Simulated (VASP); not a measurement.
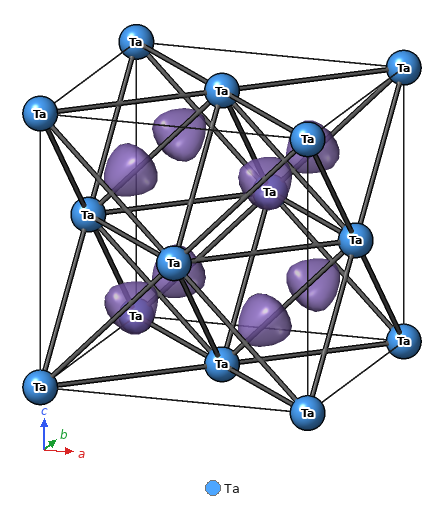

The picture shows: Ta. Isosurface of the electron localisation function at 0.65 (purple), seen slightly off an axis. Core shells and regions of very low density are left out. Sticks mark near contacts.

Space group Fm-3m; computed pressure about 2 GPa in this cell.

Theory: Kohn-Sham DFT of a periodic cell, RPBE, VASP PAW PBE potentials, minimal (VASP 6.6.1).

In a PAW calculation such maps are meaningful between the atoms, not at the nuclei.

What do the ELF domains correspond to?

The ELF exceeds this value in eight pockets between the atoms, centred on no nucleus (multi-centre or interstitial), counted in one cell of 4 atoms. Regions shared between cells count once. There are no localised bonds or lone pairs at this value. Along the contacts the grid gives the following. Ta–Ta (2.98 Å): the ELF is about 0.40 at the midpoint.

Timing: the RPBE single point behind this needed 8.5 s of wall time on one MPI rank of Intel Xeon Platinum 8259CL (Skylake/Cascade Lake). The command was `mpirun -np 1 vasp_std > vasp.out`. The host was shared, so the time is rough.
